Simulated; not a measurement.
**Molecular dynamics, with input and output: C$_{5}$H$_{11}$F$_{2}$Ga (part 1 of 2)**

System: C$_{5}$H$_{11}$F$_{2}$Ga, SMILES CC(C)(C)[CH2][Ga]([F])[F].
Method: RKS BLYP/def2-SVP.

The geometry comes from this level: PBE0-D4/def2-TZVP. Figures and captions count atoms from 1; the log counts them from 0 in places.

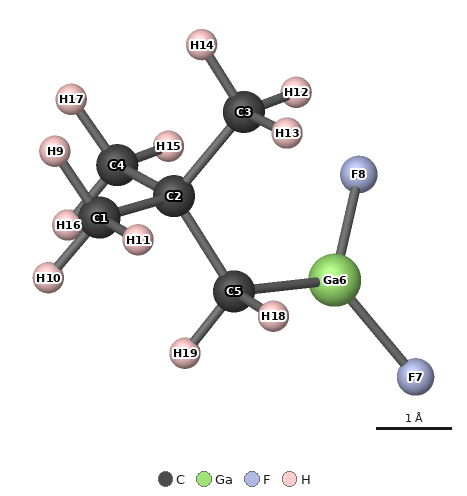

Fig. 1: The input geometry (ball-and-stick view, seen at a tilt; atoms are numbered from 1 in the order of the input). Sticks mark near contacts.

**Input**
```yaml
crystal:
  periodic: [false, false, false]
  atoms:
    - {symbol: C, position_ang: [-0.826037, -1.731906, 0.235876]}
    - {symbol: C, position_ang: [-0.102917, -0.385691, 0.193043]}
    - {symbol: C, position_ang: [1.404675, -0.618242, 0.239331]}
    - {symbol: C, position_ang: [-0.528352, 0.456645, 1.392419]}
    - {symbol: C, position_ang: [-0.483621, 0.324628, -1.109387]}
    - {symbol: Ga, position_ang: [0.345228, 2.068731, -1.373725]}
    - {symbol: F, position_ang: [0.115114, 3.056993, -2.799143]}
    - {symbol: F, position_ang: [1.417108, 2.889416, -0.255073]}
    - {symbol: H, position_ang: [-0.582210, -2.273864, 1.153566]}
    - {symbol: H, position_ang: [-1.910512, -1.596930, 0.203313]}
    - {symbol: H, position_ang: [-0.539049, -2.360001, -0.611803]}
    - {symbol: H, position_ang: [1.953548, 0.328734, 0.256528]}
    - {symbol: H, position_ang: [1.740696, -1.197558, -0.625628]}
    - {symbol: H, position_ang: [1.684049, -1.172271, 1.139016]}
    - {symbol: H, position_ang: [0.002460, 1.413480, 1.416058]}
    - {symbol: H, position_ang: [-1.603423, 0.657616, 1.370852]}
    - {symbol: H, position_ang: [-0.306386, -0.062677, 2.328107]}
    - {symbol: H, position_ang: [-0.214495, -0.280028, -1.982210]}
    - {symbol: H, position_ang: [-1.565848, 0.482926, -1.171132]}
basis:
  gaussian: {orbitals: def2-SVP}
hamiltonian: {xc: {name: BLYP}}
md: {timestep: 0.5 fs, n_steps: 20, ensemble: nve, temperature: 300, initial_velocities: maxwell_boltzmann, seed: 785}
```

Hardware: 4 CPU threads, shared host.

Launched with:
```bash
dft run in.yaml --threads 4 --pin off --events-out ev --progress --plain --max-ram 66560MiB --backend cuda --devices 0, --max-vram 37GiB
```

**The program's output**
```
Functional definition: BLYP
  name "BLYP"
  cite "Becke, Phys. Rev. A 38, 3098 (1988) doi:10.1103/PhysRevA.38.3098"
  cite "Lee, Yang & Parr, Phys. Rev. B 37, 785 (1988) doi:10.1103/PhysRevB.37.785"
  parameter beta = 0.0042
  parameter a = 0.04918
  parameter b = 0.132
  parameter c = 0.2533
  parameter d = 0.349
  exchange = b88_x(beta = beta)
  correlation = lyp_c(a = a, b = b, c = c, d = d)
2079 factors; their error is unknown
mean field evaluation 1: about -63136.8625 eV, gradient 1.1e2 eV
mean field evaluation 2: about -63068.5082 eV, gradient 2.0e2 eV
mean field evaluation 4: about -63161.5378 eV, gradient 1.6e1 eV
mean field evaluation 8: about -63162.0449 eV, gradient 1.7e-1 eV
mean field evaluation 16: about -63161.9463 eV, gradient 2.0e-3 eV
mean field -63161.94633608 eV, -2321.1587151461 hartree, gradient 3.6e-5 eV, S^2 0.000000; 0 other end points of the search recorded, 0 dependent functions left out
the calculation of the forces begins
reference -63161.94672648 eV, -2321.1587294929 hartree; 45, 45 occupied and 140, 140 virtual orbitals, 2079 factors
md step     0: t =     0.00 fs  T =   300.0 K  F+E_penalty+E_count = -63161.94633608 eV  E_kin = 0.659226 eV  conserved = -63161.28711009 eV  (31 SCF iters)
these checks for a lower state are left out or cut short: starts, cluster_reference, orbital_swaps, neighbouring_geometries, increment
2079 factors; their error is unknown
mean field -63161.94966603 eV, -2321.1588375195 hartree, gradient 2.2e-5 eV, S^2 0.000000; 0 other end points of the search recorded, 0 dependent functions left out
[... from here on the field's lines of each further geometry are left out, up to the last ...]
md step     1: t =     0.50 fs  T =   301.5 K  F+E_penalty+E_count = -63161.94966603 eV  E_kin = 0.662487 eV  conserved = -63161.28717882 eV  (32 SCF iters)
md step     2: t =     1.00 fs  T =   291.6 K  F+E_penalty+E_count = -63161.92757221 eV  E_kin = 0.640778 eV  conserved = -63161.28679416 eV  (32 SCF iters)
md step     3: t =     1.50 fs  T =   272.8 K  F+E_penalty+E_count = -63161.88559385 eV  E_kin = 0.599435 eV  conserved = -63161.28615839 eV  (33 SCF iters)
md step     4: t =     2.00 fs  T =   249.3 K  F+E_penalty+E_count = -63161.83334460 eV  E_kin = 0.547840 eV  conserved = -63161.28550428 eV  (33 SCF iters)
md step     5: t =     2.50 fs  T =   225.7 K  F+E_penalty+E_count = -63161.78095265 eV  E_kin = 0.495957 eV  conserved = -63161.28499565 eV  (33 SCF iters)
md step     6: t =     3.00 fs  T =   205.6 K  F+E_penalty+E_count = -63161.73645251 eV  E_kin = 0.451758 eV  conserved = -63161.28469437 eV  (33 SCF iters)
md step     7: t =     3.50 fs  T =   191.2 K  F+E_penalty+E_count = -63161.70468993 eV  E_kin = 0.420102 eV  conserved = -63161.28458771 eV  (32 SCF iters)
md step     8: t =     4.00 fs  T =   183.3 K  F+E_penalty+E_count = -63161.68738121 eV  E_kin = 0.402739 eV  conserved = -63161.28464262 eV  (33 SCF iters)
md step     9: t =     4.50 fs  T =   181.5 K  F+E_penalty+E_count = -63161.68357878 eV  E_kin = 0.398742 eV  conserved = -63161.28483705 eV  (33 SCF iters)
md step    10: t =     5.00 fs  T =   184.3 K  F+E_penalty+E_count = -63161.69005683 eV  E_kin = 0.404899 eV  conserved = -63161.28515762 eV  (33 SCF iters)
md step    11: t =     5.50 fs  T =   189.3 K  F+E_penalty+E_count = -63161.70163752 eV  E_kin = 0.416067 eV  conserved = -63161.28557042 eV  (33 SCF iters)
md step    12: t =     6.00 fs  T =   193.8 K  F+E_penalty+E_count = -63161.71185238 eV  E_kin = 0.425861 eV  conserved = -63161.28599129 eV  (32 SCF iters)
md step    13: t =     6.50 fs  T =   194.8 K  F+E_penalty+E_count = -63161.71433376 eV  E_kin = 0.428049 eV  conserved = -63161.28628454 eV  (33 SCF iters)
md step    14: t =     7.00 fs  T =   190.5 K  F+E_penalty+E_count = -63161.70493557 eV  E_kin = 0.418636 eV  conserved = -63161.28629978 eV  (32 SCF iters)
md step    15: t =     7.50 fs  T =   181.1 K  F+E_penalty+E_count = -63161.68396170 eV  E_kin = 0.398008 eV  conserved = -63161.28595336 eV  (33 SCF iters)
md step    16: t =     8.00 fs  T =   169.3 K  F+E_penalty+E_count = -63161.65727413 eV  E_kin = 0.371957 eV  conserved = -63161.28531744 eV  (32 SCF iters)
md step    17: t =     8.50 fs  T =   159.4 K  F+E_penalty+E_count = -63161.63500954 eV  E_kin = 0.350364 eV  conserved = -63161.28464535 eV  (33 SCF iters)
md step    18: t =     9.00 fs  T =   156.3 K  F+E_penalty+E_count = -63161.62762695 eV  E_kin = 0.343352 eV  conserved = -63161.28427513 eV  (32 SCF iters)
md step    19: t =     9.50 fs  T =   162.2 K  F+E_penalty+E_count = -63161.64081448 eV  E_kin = 0.356382 eV  conserved = -63161.28443282 eV  (34 SCF iters)
the calculation of the forces begins
reference -63161.67252480 eV, -2321.1486527673 hartree; 45, 45 occupied and 140, 140 virtual orbitals, 2079 factors
2079 factors; their error is unknown
mean field evaluation 192: about -63161.7784 eV, gradient 1.2e0 eV
mean field -63161.67213157 eV, -2321.1486383162 hartree, gradient 2.8e-5 eV, S^2 0.000000; 1 other end points of the search recorded, 0 dependent functions left out
the calculation of the forces begins
reference -63161.67252480 eV, -2321.1486527673 hartree; 45, 45 occupied and 140, 140 virtual orbitals, 2079 factors
md step    20: t =    10.00 fs  T =   176.1 K  F+E_penalty+E_count = -63161.67213157 eV  E_kin = 0.387053 eV  conserved = -63161.28507823 eV  (34 SCF iters)
```

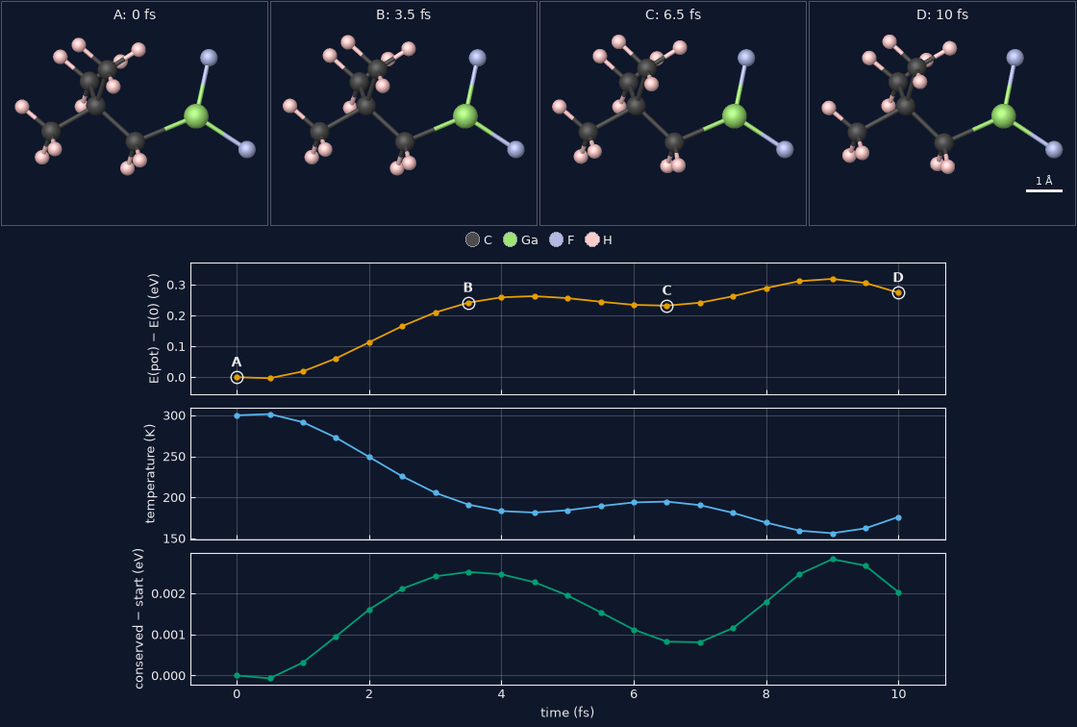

Fig. 2: Frames of the molecular dynamics (ball-and-stick, seen at a tilt) above the curves, on which the letters mark them. The trajectory kept here has 21 frames over 10 fs. The temperature starts at 300 K, ranges from 156 to 301 K and averages 178 K over the second half. The potential energy ends 0.274 eV above its first value. The conserved quantity stays within 0.0029 eV. After an unweighted best fit of the last frame on the first, the root-mean-square displacement is 0.11 Å, and H18 has moved furthest (0.19 Å).

```
Total energy: -63161.67252480 eV, -2321.1486527673 hartree
Atom 0 at    -0.893677    -1.738990     0.265277 Å, force     1.419317     0.908661    -1.448051 eV/Å
Atom 1 at    -0.064486    -0.362668     0.142313 Å, force    -0.337748    -0.958286     0.248741 eV/Å
Atom 2 at     1.474656    -0.576050     0.248066 Å, force    -0.577360     0.742683    -0.502655 eV/Å
Atom 3 at    -0.498899     0.448034     1.342567 Å, force     0.734301     0.196190     0.694772 eV/Å
Atom 4 at    -0.507742     0.344556    -1.149690 Å, force     1.028193    -0.364210     0.227043 eV/Å
Atom 5 at     0.338923     2.068275    -1.363629 Å, force     0.061802    -0.321899    -0.203941 eV/Å
Atom 6 at     0.131830     3.019060    -2.808344 Å, force    -0.101799     0.628102    -0.791163 eV/Å
Atom 7 at     1.396080     2.868140    -0.225672 Å, force     0.516778     0.448867     0.589622 eV/Å
Atom 8 at    -0.600084    -2.313714     1.136160 Å, force     0.192804    -0.354281     0.674804 eV/Å
Atom 9 at    -1.958313    -1.508043     0.305349 Å, force    -0.547373    -0.007725     0.000884 eV/Å
Atom 10 at    -0.670790    -2.337348    -0.648301 Å, force    -0.236714    -0.124379     0.202517 eV/Å
Atom 11 at     2.043434     0.384631     0.206886 Å, force    -0.276628    -0.092917    -0.054833 eV/Å
Atom 12 at     1.845586    -1.219696    -0.539327 Å, force     0.344100    -0.557849    -0.668707 eV/Å
Atom 13 at     1.716636    -1.023714     1.198264 Å, force     0.250377    -0.536708     0.879610 eV/Å
Atom 14 at    -0.012956     1.416509     1.495228 Å, force     0.324081     0.526892    -0.350168 eV/Å
Atom 15 at    -1.556037     0.591984     1.371040 Å, force    -1.482792     0.278119    -0.020256 eV/Å
Atom 16 at    -0.239921    -0.113843     2.234682 Å, force     0.078300    -0.399839     0.778023 eV/Å
Atom 17 at    -0.407104    -0.246843    -2.069052 Å, force     0.173647    -0.184715    -0.278041 eV/Å
Atom 18 at    -1.533618     0.629476    -1.069033 Å, force    -1.563285     0.173295     0.021799 eV/Å
Dipole moment:    -0.281532    -0.645802     0.214021 e Å
```

**Trajectory as extended XYZ (Å, eV, eV/Å), 21 frames, from step=0 to step=20**
```
19
Properties=species:S:1:pos:R:3:forces:R:3 step=0 time_fs=0.0 energy=-63161.94634 temperature=300.0
C    -0.8260   -1.7319    0.2359   -0.0532  -0.0836  -0.0122
C    -0.1029   -0.3857    0.1930    0.0174   0.0215   0.0088
C     1.4047   -0.6182    0.2393    0.1417  -0.0135   0.0116
C    -0.5284    0.4566    1.3924   -0.0282   0.0830   0.1137
C    -0.4836    0.3246   -1.1094   -0.0093   0.0456  -0.0571
Ga    0.3452    2.0687   -1.3737   -0.1698  -0.2329  -0.0574
F     0.1151    3.0570   -2.7991   -0.1015   0.4020  -0.5967
F     1.4171    2.8894   -0.2551    0.4537   0.3164   0.5034
H    -0.5822   -2.2739    1.1536    0.0925  -0.2988   0.4351
H    -1.9105   -1.5969    0.2033   -0.5396   0.0161  -0.0134
H    -0.5390   -2.3600   -0.6118    0.1106  -0.3455  -0.3995
H     1.9535    0.3287    0.2565    0.2724   0.4243  -0.0036
H     1.7407   -1.1976   -0.6256    0.2101  -0.2841  -0.4040
H     1.6840   -1.1723    1.1390    0.1826  -0.2768   0.4307
H     0.0025    1.4135    1.4161    0.2247   0.4503   0.0227
H    -1.6034    0.6576    1.3709   -0.5222   0.1213   0.0325
H    -0.3064   -0.0627    2.3281    0.0882  -0.2228   0.4874
H    -0.2145   -0.2800   -1.9822    0.1250  -0.2370  -0.4378
H    -1.5658    0.4829   -1.1711   -0.4953   0.1145  -0.0639
19
Properties=species:S:1:pos:R:3:forces:R:3 step=1 time_fs=0.5 energy=-63161.94967 temperature=301.5
C    -0.8300   -1.7330    0.2369   -0.0412   0.1323   0.3563
C    -0.1008   -0.3832    0.1905   -0.0118  -0.1184   0.0170
C     1.4070   -0.6145    0.2397    0.1687  -0.5441   0.0498
C    -0.5254    0.4546    1.3864   -0.4390   0.1557   0.4740
C    -0.4827    0.3255   -1.1105   -0.4907   0.1527  -0.0651
Ga    0.3450    2.0688   -1.3732   -0.1705  -0.2656  -0.0560
F     0.1161    3.0544   -2.7987   -0.1078   0.4316  -0.6342
F     1.4154    2.8878   -0.2543    0.4775   0.3388   0.5290
H    -0.5789   -2.2791    1.1587    0.0189  -0.1738   0.2315
H    -1.9162   -1.5862    0.2089   -0.4245  -0.0358  -0.0095
H    -0.5423   -2.3492   -0.6082    0.1429  -0.5383  -0.6197
H     1.9567    0.3229    0.2555    0.3830   0.6770  -0.0147
H     1.7469   -1.2013   -0.6289    0.1351  -0.1635  -0.1799
H     1.6876   -1.1662    1.1520    0.0963  -0.1499   0.1544
H     0.0019    1.4122    1.4311    0.2280   0.4807  -0.0685
H    -1.6148    0.6566    1.3706   -0.0721   0.0338   0.0400
H    -0.2973   -0.0631    2.3287    0.0064  -0.1831   0.3046
H    -0.2255   -0.2784   -1.9858    0.1310  -0.2616  -0.4656
H    -1.5789    0.4945   -1.1650   -0.0302   0.0316  -0.0434
19
Properties=species:S:1:pos:R:3:forces:R:3 step=2 time_fs=1.0 energy=-63161.92757 temperature=291.6
C    -0.8340   -1.7340    0.2380   -0.0453   0.3068   0.6886
C    -0.0987   -0.3808    0.1879   -0.0387  -0.2558   0.0212
C     1.4095   -0.6108    0.2400    0.2211  -1.0251   0.0861
C    -0.5225    0.4526    1.3804   -0.7890   0.2608   0.8552
C    -0.4819    0.3264   -1.1117   -0.9191   0.2339  -0.1024
Ga    0.3447    2.0689   -1.3727   -0.1707  -0.2956  -0.0553
F     0.1171    3.0519   -2.7983   -0.1137   0.4594  -0.6694
F     1.4137    2.8863   -0.2535    0.4997   0.3600   0.5527
H    -0.5755   -2.2847    1.1645   -0.0587  -0.0439   0.0184
H    -1.9230   -1.5757    0.2145   -0.2757  -0.0938  -0.0065
H    -0.5452   -2.3397   -0.6061    0.1600  -0.6931  -0.7926
H     1.9608    0.3186    0.2544    0.4670   0.8767  -0.0266
H     1.7534   -1.2055   -0.6325    0.0568  -0.0362   0.0474
H     1.6914   -1.1605    1.1653    0.0115  -0.0249  -0.1225
H     0.0019    1.4121    1.4460    0.2059   0.4633  -0.1590
H    -1.6263    0.6557    1.3705    0.3463  -0.0467   0.0424
H    -0.2881   -0.0640    2.3300   -0.0789  -0.1345   0.1066
H    -0.2361   -0.2773   -1.9906    0.1249  -0.2591  -0.4536
H    -1.5920    0.5061   -1.1589    0.3966  -0.0523  -0.0307
19
Properties=species:S:1:pos:R:3:forces:R:3 step=3 time_fs=1.5 energy=-63161.88559 temperature=272.8
C    -0.8380   -1.7350    0.2392   -0.0490   0.4309   0.9425
C    -0.0966   -0.3784    0.1854   -0.0623  -0.3884   0.0212
C     1.4119   -0.6073    0.2404    0.3008  -1.4090   0.1173
C    -0.5198    0.4506    1.3746   -1.0591   0.3973   1.2395
C    -0.4812    0.3274   -1.1129   -1.2712   0.2834  -0.1686
Ga    0.3444    2.0690   -1.3721   -0.1701  -0.3230  -0.0551
F     0.1180    3.0495   -2.7980   -0.1190   0.4855  -0.7022
F     1.4121    2.8848   -0.2527    0.5202   0.3801   0.5742
H    -0.5722   -2.2905    1.1702   -0.1344   0.0802  -0.1855
H    -1.9304   -1.5653    0.2201   -0.1083  -0.1553  -0.0054
H    -0.5478   -2.3318   -0.6059    0.1540  -0.7932  -0.8931
H     1.9660    0.3164    0.2533    0.5090   0.9987  -0.0389
H     1.7601   -1.2097   -0.6360   -0.0181   0.0861   0.2597
H     1.6952   -1.1548    1.1783   -0.0657   0.0870  -0.3784
H     0.0024    1.4131    1.4605    0.1612   0.4009  -0.2498
H    -1.6370    0.6547    1.3704    0.7062  -0.1154   0.0400
H    -0.2792   -0.0652    2.3316   -0.1623  -0.0845  -0.0900
H    -0.2465   -0.2769   -1.9964    0.1091  -0.2299  -0.4020
H    -1.6041    0.5176   -1.1530    0.7590  -0.1315  -0.0254
19
Properties=species:S:1:pos:R:3:forces:R:3 step=4 time_fs=2.0 energy=-63161.83334 temperature=249.3
C    -0.8420   -1.7359    0.2406   -0.0370   0.4994   1.0871
C    -0.0946   -0.3760    0.1828   -0.0817  -0.5142   0.0172
C     1.4144   -0.6041    0.2408    0.4085  -1.6636   0.1415
C    -0.5173    0.4488    1.3691   -1.2446   0.5592   1.6100
C    -0.4808    0.3284   -1.1141   -1.5383   0.3001  -0.2595
Ga    0.3441    2.0691   -1.3716   -0.1682  -0.3478  -0.0553
F     0.1190    3.0471   -2.7977   -0.1236   0.5098  -0.7326
F     1.4106    2.8834   -0.2517    0.5389   0.3991   0.5936
H    -0.5693   -2.2960    1.1756   -0.2035   0.1902  -0.3656
H    -1.9380   -1.5553    0.2256    0.0622  -0.2175  -0.0063
H    -0.5499   -2.3259   -0.6079    0.1197  -0.8282  -0.9045
H     1.9724    0.3167    0.2521    0.4985   1.0275  -0.0514
H     1.7667   -1.2138   -0.6390   -0.0844   0.1943   0.4434
H     1.6989   -1.1489    1.1904   -0.1308   0.1782  -0.5982
H     0.0033    1.4150    1.4743    0.0996   0.3019  -0.3407
H    -1.6460    0.6533    1.3705    0.9933  -0.1698   0.0336
H    -0.2706   -0.0666    2.3330   -0.2393  -0.0392  -0.2706
H    -0.2566   -0.2771   -2.0032    0.0867  -0.1773  -0.3154
H    -1.6145    0.5287   -1.1471    1.0440  -0.2022  -0.0262
19
Properties=species:S:1:pos:R:3:forces:R:3 step=5 time_fs=2.5 energy=-63161.78095 temperature=225.7
C    -0.8460   -1.7367    0.2423    0.0010   0.5141   1.1085
C    -0.0925   -0.3738    0.1803   -0.0965  -0.6310   0.0100
C     1.4170   -0.6013    0.2412    0.5407  -1.7756   0.1573
C    -0.5151    0.4470    1.3638   -1.3497   0.7363   1.9507
C    -0.4807    0.3294   -1.1154   -1.7204   0.2867  -0.3677
Ga    0.3438    2.0691   -1.3711   -0.1647  -0.3702  -0.0558
F     0.1199    3.0448   -2.7976   -0.1276   0.5323  -0.7604
F     1.4091    2.8820   -0.2507    0.5556   0.4170   0.6106
H    -0.5668   -2.3011    1.1800   -0.2621   0.2801  -0.5113
H    -1.9455   -1.5458    0.2312    0.2221  -0.2772  -0.0093
H    -0.5518   -2.3219   -0.6120    0.0565  -0.7972  -0.8228
H     1.9800    0.3194    0.2507    0.4326   0.9606  -0.0635
H     1.7732   -1.2173   -0.6408   -0.1383   0.2818   0.5895
H     1.7022   -1.1426    1.2011   -0.1815   0.2446  -0.7719
H     0.0045    1.4177    1.4874    0.0283   0.1787  -0.4305
H    -1.6526    0.6516    1.3706    1.2012  -0.2090   0.0245
H    -0.2626   -0.0680    2.3337   -0.3063  -0.0030  -0.4240
H    -0.2665   -0.2776   -2.0108    0.0616  -0.1069  -0.2022
H    -1.6223    0.5394   -1.1412    1.2474  -0.2620  -0.0316
19
Properties=species:S:1:pos:R:3:forces:R:3 step=6 time_fs=3.0 energy=-63161.73645 temperature=205.6
C    -0.8501   -1.7374    0.2441    0.0691   0.4846   1.0102
C    -0.0905   -0.3717    0.1778   -0.1064  -0.7369   0.0008
C     1.4197   -0.5988    0.2417    0.6875  -1.7502   0.1638
C    -0.5131    0.4454    1.3590   -1.3824   0.9155   2.2481
C    -0.4810    0.3306   -1.1167   -1.8219   0.2484  -0.4834
Ga    0.3435    2.0692   -1.3706   -0.1590  -0.3901  -0.0567
F     0.1208    3.0425   -2.7976   -0.1310   0.5531  -0.7857
F     1.4077    2.8806   -0.2496    0.5704   0.4336   0.6252
H    -0.5650   -2.3055    1.1832   -0.3076   0.3460  -0.6161
H    -1.9525   -1.5370    0.2367    0.3600  -0.3315  -0.0139
H    -0.5536   -2.3198   -0.6181   -0.0314  -0.7087  -0.6581
H     1.9886    0.3243    0.2493    0.3168   0.8092  -0.0745
H     1.7792   -1.2202   -0.6413   -0.1774   0.3443   0.6927
H     1.7052   -1.1358    1.2099   -0.2162   0.2841  -0.8937
H     0.0057    1.4208    1.4995   -0.0448   0.0452  -0.5170
H    -1.6563    0.6494    1.3708    1.3285  -0.2328   0.0140
H    -0.2554   -0.0695    2.3334   -0.3607   0.0213  -0.5425
H    -0.2762   -0.2785   -2.0188    0.0370  -0.0261  -0.0733
H    -1.6272    0.5495   -1.1354    1.3694  -0.3092  -0.0402
```

The run behind this (19 atoms in its input) took 43 s on one NVIDIA H100 GPU, with 4 threads of AMD EPYC 7R13. The machine and GPU were shared, and the program was a development build.
